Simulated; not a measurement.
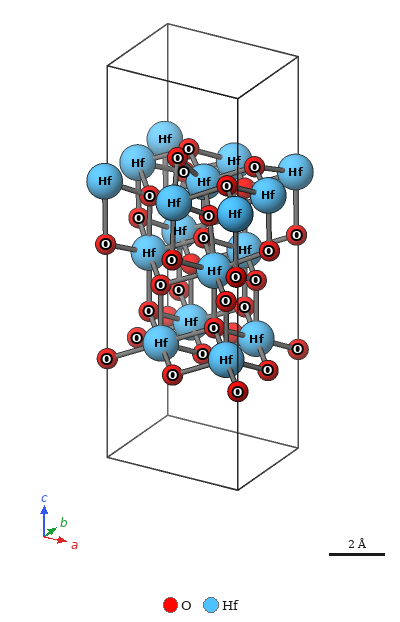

Fig. 1: The input geometry (ball-and-stick view of the cell of the calculation, with the vacuum cut short, seen slightly off an axis). An atom can appear more than once, as a periodic image.

## Single-point calculation of HfO$_{2}$ (part 1 of 2)

The run: single-point calculation of HfO$_{2}$ (slab, 36 atoms in the cell). Method and program: DFT PBE+D3(BJ), scalar-relativistic, plane waves, PAW, no spin polarisation.

The structure derives from an entry of the Crystallography Open Database. It belongs to a series of runs on one base structure; here: the slab at its places in the relaxed adsorbed structure. Figures and captions count atoms from 1; the log counts them from 0 in places.

The program's output
```
Engine: dft, x86_64-unknown-linux-gnu
Pseudopotentials: kind: paw
Pseudopotential: O, paw, valence charge 6, recommended cutoff 420 eV (normal), O.paw
Pseudopotential: Hf, paw, valence charge 26, recommended cutoff 420 eV (normal), Hf.paw
Functional definition: PBE
  parameter kappa = 0.804
  parameter beta = 0.06672455060314922
  exchange = pbe_x(kappa = kappa, mu = beta*pi^2/3)
  correlation = pbe_c(beta = beta)
Crystal: 36 atoms, lattice volume = 1297.163 Å³
Basis set: ecut = 420 eV, 25243 PW (Γ), exchange–correlation on 96×96×400 points (8 copies of the dense FFT grid, shifted against one another)
Bands: 274, of which v1, the nominal top of the filled ones, is band 228 counted from 1 (227 counted from 0)
Symmetry: 1 space group operations
Space group: P1 (ITA 1), of the structure as read, at distance tolerance 1.1e-4 Å
k-points: 5 of 9 (time reversal used)
Non-local potential: O, projectors of the file, l = 0: 2, l = 1: 2, l = 2: 1
Non-local potential: Hf, projectors of the file, l = 0: 3, l = 1: 2, l = 2: 2, l = 3: 3
PAW form: soft (Blöchl's): semilocal exchange-correlation on the pseudo side does not see the compensation charge
PAW one-centre angular grid: O, 110 points (default); XC on 64 Gauss nodes
PAW one-centre angular grid: Hf, 590 points (default); XC on 64 Gauss nodes
Initial density: superposition of atomic densities (neutral atoms: chi_scale 0, normalization atom), corrected by the library's trained network
Initial wavefunctions: pseudopotential atomic-orbital guess
Functional: x = pbe(κ = 0.804, μ = 0.2195149727645171), c = pbe(β = 0.06672455060314922)
SCF iter   1: F=—  HF=-202337.038306 eV  |F-HF|=—  |Δ(HF+E_count)|=         —  Δρ=2.53e-3  dr2=7.81e-2  ethr=1.77e-3  p=-0.189 e·Å  D=-2.64e-2 V/Å  ΔV_dip=0.77 eV  dr2_dipole=1.77e-3  V_vac-E_F(+/−)=4.67/3.90 eV  ⟨swp⟩=6.4  Hψ=5322  notcnv=0  defer=57
efield: sawtooth ramp at fractional position 0.8887 (placed from the atoms, in the widest stretch of the axis that holds none; the zero of the levels goes with the place), width 0.0400; the density the first Hamiltonian is built on has a dipole p = -0.189 e·Å; the dipole correction subtracts the counter field D = -2.64e-2 V/Å, which shifts the + side's vacuum level by +0.77 eV against the − side's; the planar-averaged density in the ramp window peaks in size at 2.6e-6 e/Å³
preconditioner: auto → Resta (q_TF=auto, 2.292 Å⁻¹)  ε∞=2.5  [insulator: Δε(μ)=2.927 eV  Ē_g=17.544 eV  σ=0.050 eV  W_gap=1.00  n_scr=266 (ndim 8)  ℏωp=21.4 eV  f_vac=0.665  D(μ)=0.00/eV (n_scr^D=0)  ε∞_Penn≈2.5  vacuum switching on, ρ_ref=2.2e-2 e/Å³]
SCF iter   2: F=—  HF=-202337.072518 eV  |F-HF|=—  |Δ(HF+E_count)|=   3.42e-2  Δρ=1.61e-3  dr2=2.32e-2  ethr=1.71e-5  p=-0.220 e·Å  D=-3.06e-2 V/Å  ΔV_dip=0.89 eV  dr2_dipole=1.82e-4  V_vac-E_F(+/−)=4.62/3.73 eV  ⟨swp⟩=3.0  Hψ=3016  notcnv=0  defer=201
SCF iter   3: F=—  HF=-202337.071365 eV  |F-HF|=—  |Δ(HF+E_count)|=   1.15e-3  Δρ=6.98e-4  dr2=4.65e-3  ethr=5.09e-6  p=-0.210 e·Å  D=-2.93e-2 V/Å  ΔV_dip=0.85 eV  dr2_dipole=6.06e-6  V_vac-E_F(+/−)=4.64/3.78 eV  ⟨swp⟩=3.0  Hψ=2762  notcnv=0  defer=201
SCF iter   4: F=—  HF=-202337.073172 eV  |F-HF|=—  |Δ(HF+E_count)|=   1.81e-3  Δρ=4.38e-4  dr2=2.23e-3  ethr=1.02e-6  p=-0.208 e·Å  D=-2.91e-2 V/Å  ΔV_dip=0.85 eV  dr2_dipole=3.44e-7  V_vac-E_F(+/−)=4.61/3.76 eV  ⟨swp⟩=3.0  Hψ=2888  notcnv=0  defer=201
SCF iter   5: F=—  HF=-202337.073273 eV  |F-HF|=—  |Δ(HF+E_count)|=   1.02e-4  Δρ=1.00e-4  dr2=1.13e-4  ethr=4.90e-7  p=-0.208 e·Å  D=-2.91e-2 V/Å  ΔV_dip=0.85 eV  dr2_dipole=2.18e-6  V_vac-E_F(+/−)=4.61/3.76 eV  ⟨swp⟩=3.0  Hψ=2121  notcnv=0  defer=201
SCF iter   6: F=—  HF=-202337.073365 eV  |F-HF|=—  |Δ(HF+E_count)|=   9.18e-5  Δρ=4.91e-5  dr2=2.83e-5  ethr=2.47e-8  p=-0.210 e·Å  D=-2.93e-2 V/Å  ΔV_dip=0.85 eV  dr2_dipole=4.89e-7  V_vac-E_F(+/−)=4.60/3.75 eV  ⟨swp⟩=2.4  Hψ=2396  notcnv=0  defer=203
SCF iter   7: F=—  HF=-202337.073330 eV  |F-HF|=—  |Δ(HF+E_count)|=   3.54e-5  Δρ=2.60e-5  dr2=8.38e-6  ethr=6.21e-9  p=-0.209 e·Å  D=-2.92e-2 V/Å  ΔV_dip=0.85 eV  dr2_dipole=1.14e-7  V_vac-E_F(+/−)=4.60/3.75 eV  ⟨swp⟩=2.2  Hψ=2248  notcnv=0  defer=203
SCF iter   8: F=—  HF=-202337.073332 eV  |F-HF|=—  |Δ(HF+E_count)|=   2.59e-6  Δρ=7.61e-6  dr2=6.05e-7  ethr=1.84e-9  p=-0.209 e·Å  D=-2.92e-2 V/Å  ΔV_dip=0.85 eV  dr2_dipole=3.25e-9  V_vac-E_F(+/−)=4.60/3.75 eV  ⟨swp⟩=3.0  Hψ=2044  notcnv=0  defer=203
SCF iter   9: F=-202337.073334 eV  HF=-202337.073334 eV  |F-HF|=1.55e-7  |Δ(HF+E_count)|=   1.38e-6  Δρ=2.73e-6  dr2=7.68e-8  ethr=2.19e-11  p=-0.210 e·Å  D=-2.92e-2 V/Å  ΔV_dip=0.85 eV  dr2_dipole=6.34e-10  V_vac-E_F(+/−)=4.60/3.75 eV  ⟨swp⟩=16.4  Hψ=8684  notcnv=0
SCF 1 converged in 9 iterations: F = -202337.073334 eV  dr2 = 7.68e-8
  greatest PAW one-centre occupation: 0.999 electrons in one spin orbital (limit 2), on the Hf atom at site 17 (counted from 0), in its partial waves of l = 3
SCF converged after 9 iterations
Free energy (F): -202337.073334 eV
Harris-Foulkes:  -202337.073334 eV  (|F-HF|=1.55e-7)
Internal energy: -202337.073334 eV  (E = F + TS)
E sigma→0 (E₀):  -202337.073334 eV
Fermi energy:    2.632454 eV
Dipole field:    D = -0.029217 V/Å  (p = -0.209447 e·Å, saw-weighted, corrected)
Work function:   Φ+ = 4.6025 eV   Φ− = 3.7522 eV
Levels:          The Fermi level and band energies are counted from a zero that moves with the ramp; work functions are not
--- Per-component energies (eV) ---
  E_band       = -6519.057060
  E_kinetic    = 9224.409354
  E_local      = -1094651.645604  (includes V_loc(G=0)·N_el)
  E_nonlocal   = -13770.848481
  E_hartree    = 540925.998277
  E_xc         = -5360.954828
  E_vxc        = -5440.953379  (∫ρ·V_xc dr)
  E_paw        = -86906.404831  (= ΣΔE_a)
  E_vpaw       = 16271.026536  (= ΣTr[D̂ρ^β])
  E_aug_tail   = 0.059235  (compensation charges beyond the density's cutoff)
  E_efield     = 0.003060  (sawtooth field / dipole correction)
  E_vefield    = -3.099690  (∫n·V_field dr)
  E_ewald      = 448208.646145
  E_disp       = -6.335660  (pairwise vdW)
  E_smearing   = -0.000000  (= −TS)
  E_closure    = -0.000000  (closes the sum)
  Σ components = -202337.073334   (vs F -202337.073334, Δ=0.00e0)
--- Forces (eV/Å), atoms counted from 1 ---
  atom   1  O      0.03931623     0.03687238    -0.68477258
  atom   2  O      0.05185768     0.01569966    -0.68492489
  atom   3  O     -0.03926536    -0.02297833    -0.68328644
  atom   4  O     -0.05193601    -0.02971542    -0.70473936
  atom   5  Hf    -0.09049600    -0.05263058     0.76580380
  atom   6  Hf    -0.24112962    -0.13873845     1.20022844
  atom   7  Hf     0.08950618     0.22713889     0.85114197
  atom   8  Hf     0.24174521    -0.03597382     0.85364744
  atom   9  O     -0.10176639    -0.05986073    -0.11027634
  atom  10  O      0.08325008     0.04869533     0.33490667
  atom  11  O      0.09693513    -0.16012436     0.41737789
  atom  12  O     -0.08942411     0.16425451     0.41851006
  atom  13  O      0.65398465    -0.66356775    -0.55470070
  atom  14  O     -0.24025723     0.89830707    -0.55079638
  atom  15  O     -0.64293341    -0.37654567    -1.00004717
  atom  16  O      0.23807813     0.14165031     0.05242857
  atom  17  Hf    -0.04923189    -0.02226528     0.37525205
  atom  18  Hf    -0.32155321    -0.18421575    -0.12131763
  atom  19  Hf     0.05744230     0.30195477    -0.06471273
  atom  20  Hf     0.29072149    -0.09942093    -0.06899172
  atom  21  O      0.08201214     0.04708323    -0.01266633
  atom  22  O     -0.05070701    -0.02804400     0.77604881
  atom  23  O     -0.08511919     0.04164653    -0.22618172
  atom  24  O     -0.00788277    -0.09335320    -0.22024706
  atom  25  O     -0.70030748    -0.14450458    -0.06653757
  atom  26  O     -0.47305565    -0.52790464    -0.07997935
  atom  27  O      1.11499635     0.64442292     0.04288431
  atom  28  O      0.73623293     0.42867725    -0.98917968
  atom  29  Hf     0.34643484     0.19251579    -0.08025710
  atom  30  Hf     0.43456234     0.26191320    -1.97965307
  atom  31  Hf     0.17697340    -2.43227480     1.62247599
  atom  32  Hf    -1.99657521     1.36159846     1.61421200
  atom  33  O     -0.18859186    -0.10221953    -0.14460771
  atom  34  O     -1.02345362    -0.59621762    -1.33187280
  atom  35  O      0.28478516     1.44022322     0.52525762
  atom  36  O      1.37484034    -0.48210543     0.50952319
  max |Σ_I F_I| component: 4.95e-5 eV/Å
--- Band table (eV; the first three rows and the last of 5) ---
  k-point 0: bands = ["-61.4570", "-61.0033", "-60.9979", "-60.9911", "-60.9800", "-60.9763", "-60.9031", "-60.8694", "-60.6635", "-60.6247", ... 64 levels left out ..., "-11.3996", "-11.3641", "-11.3586", "-11.2902", "-11.2775", "-10.9260", "-10.9170", "-10.9162", "-10.9075", "-10.9071", "-10.9036", "-10.9003", "-10.9000", "-10.8970", "-10.8962", "-10.8907", "-10.8877", "-10.8848", "-10.8844", "-10.8812", "-10.8807", "-10.8778", "-10.8765", "-10.8737", "-10.8706", "-10.8653", "-10.8646", "-10.8639", "-10.8616",
      "-10.8567", "-10.8515", "-10.8479", "-10.8476", "-10.8365", "-10.8297", "-10.8292", "-10.8217", "-10.8198", "-10.8171", "-10.8133", "-10.8093", "-10.8038", "-10.7812", "-10.7797", "-10.7748", "-10.7605", "-10.7552", "-10.7412", "-10.7362", "-10.7335", "-10.7137", "-10.7025", "-10.6974", "-10.6596", "-10.5375", "-10.5355", "-10.5223", "-10.5186", "-10.5170", "-10.5146", "-10.5093", "-10.5058", "-10.5057", "-10.5001", "-10.4883", "-10.4697", "-10.4586", "-10.4498", "-10.1363",
      "-10.1335", "-10.1273", "-10.1252", "-10.1066", "-10.1032", "-10.0961", "-10.0869", "-10.0740", "-10.0719", "-10.0574", "-10.0524", "-10.0431", "-10.0115", "-5.8665", "-5.8604", "-5.8219", "-5.0243", "-5.0162", "-4.7851", "-4.5599", "-4.5461", "-4.5015", "-4.2661", "-4.2575", "-4.1704", "-4.1184", "-4.0703", "-4.0426", "-3.9770", "-3.9283", "-3.9061", "-3.8724", "-3.6996", "-3.6525", "-3.5927", "-3.5853", "-3.4955", "-3.4724", "-3.3044", "-3.2433",
      "-3.2101", "-3.1516", "-2.5073", "-2.3380", "-2.2699", "-2.2238", "-2.1067", "-2.0469", "-1.9243", "-1.9236", "-1.9202", "-1.8161", "-1.8103", "-1.7338", "-1.6956", "-1.6549", "-1.6236", "-1.5719", "-1.5708", "-1.5010", "-1.4863", "-1.4498", "-1.4252", "-1.3721", "-1.3434", "-1.3269", "-1.2332", "-1.1579", "-1.1118", "-1.0825", "-0.9759", "-0.9345", "-0.7204", "-0.7040", "-0.6525", "-0.6018", "-0.5004", "-0.4207", "-0.3752", "-0.1445",
      "-0.0803", "-0.0634", "0.2290", "0.9982", "1.2022", "4.0329", "4.1587", "4.1624", "4.2994", "4.3099", "4.3557", "4.4004", "4.5077", "4.6072", "4.6198", "4.6566", "4.7163", "4.7282", "4.8150", "4.8920", "4.9527", "4.9984", "5.2122", "5.2460", "5.3116", "5.4231", "5.4269", "5.5512", "5.6196", "5.6401", "5.6488", "5.7041", "5.7435", "5.7799", "5.8418", "6.1933", "6.4032", "6.6678", "6.7960", "6.8389",
      "7.0555", "7.0639", "7.1752", "7.2441", "7.3180", "7.3334", "7.3747", "7.4272", "7.4487", "7.4844", "7.6257"]
  k-point 1: bands = ["-61.4570", "-61.0023", "-60.9989", "-60.9907", "-60.9793", "-60.9774", "-60.9032", "-60.8694", "-60.6636", "-60.6247", ... 64 levels left out ..., "-11.3999", "-11.3645", "-11.3596", "-11.2905", "-11.2782", "-10.9253", "-10.9149", "-10.9148", "-10.9072", "-10.9064", "-10.9011", "-10.8998", "-10.8976", "-10.8964", "-10.8914", "-10.8877", "-10.8858", "-10.8837", "-10.8830", "-10.8802", "-10.8791", "-10.8774", "-10.8763", "-10.8748", "-10.8728", "-10.8700", "-10.8671", "-10.8658", "-10.8637",
      "-10.8565", "-10.8546", "-10.8508", "-10.8473", "-10.8369", "-10.8279", "-10.8251", "-10.8237", "-10.8195", "-10.8167", "-10.8134", "-10.8084", "-10.8066", "-10.7868", "-10.7854", "-10.7781", "-10.7617", "-10.7567", "-10.7438", "-10.7372", "-10.7349", "-10.7152", "-10.7113", "-10.7024", "-10.6723", "-10.5375", "-10.5363", "-10.5228", "-10.5198", "-10.5180", "-10.5153", "-10.5121", "-10.5076", "-10.5067", "-10.5006", "-10.4901", "-10.4707", "-10.4679", "-10.4534", "-10.1365",
      "-10.1346", "-10.1283", "-10.1260", "-10.1050", "-10.1007", "-10.0939", "-10.0859", "-10.0772", "-10.0736", "-10.0604", "-10.0537", "-10.0404", "-10.0237", "-5.4480", "-5.4404", "-5.3296", "-4.8074", "-4.7786", "-4.6541", "-4.5848", "-4.5462", "-4.4269", "-4.3632", "-4.3235", "-4.2904", "-4.2529", "-4.1547", "-4.0975", "-4.0464", "-3.9781", "-3.8445", "-3.7651", "-3.6991", "-3.6671", "-3.5889", "-3.5491", "-3.4898", "-3.3824", "-3.3301", "-3.2705",
      "-3.2339", "-3.0256", "-2.7230", "-2.6412", "-2.6071", "-2.5194", "-2.4669", "-2.4283", "-2.3127", "-2.2561", "-2.1759", "-2.0691", "-2.0000", "-1.8974", "-1.8523", "-1.7556", "-1.7232", "-1.6751", "-1.6162", "-1.5546", "-1.5066", "-1.3659", "-1.3116", "-1.2703", "-1.2055", "-1.1322", "-1.0320", "-0.9682", "-0.9234", "-0.9177", "-0.8559", "-0.8215", "-0.7798", "-0.7013", "-0.6260", "-0.5689", "-0.4800", "-0.4083", "-0.3366", "-0.2455",
      "-0.1756", "-0.1230", "0.1254", "0.9857", "1.2309", "4.0780", "4.2876", "4.3505", "4.4029", "4.4847", "4.5261", "4.5945", "4.6715", "4.6959", "4.7292", "4.7403", "4.8120", "4.9225", "4.9404", "4.9967", "5.0418", "5.1746", "5.2362", "5.2783", "5.3367", "5.3709", "5.4377", "5.4948", "5.5689", "5.6147", "5.6742", "5.7277", "5.8363", "5.9503", "6.1023", "6.3272", "6.5830", "6.7391", "6.9205", "7.0914",
      "7.1880", "7.2381", "7.2777", "7.3012", "7.3794", "7.4372", "7.5036", "7.6769", "7.7752", "7.7877", "7.8365"]
```

Cost: the PBE+D3(BJ) single point behind this (36 atoms in its input) took 34 s (wall time) on 8 threads of Intel Xeon Platinum 8488C (Sapphire Rapids), with a peak memory of 6.9 GiB. The command was `dft run input.yaml --threads 8 --pin off --max-ram 20480MiB --backend cpu --events-out ev --progress --plain --runs-dir out`. The host was shared, and the program was a development build.
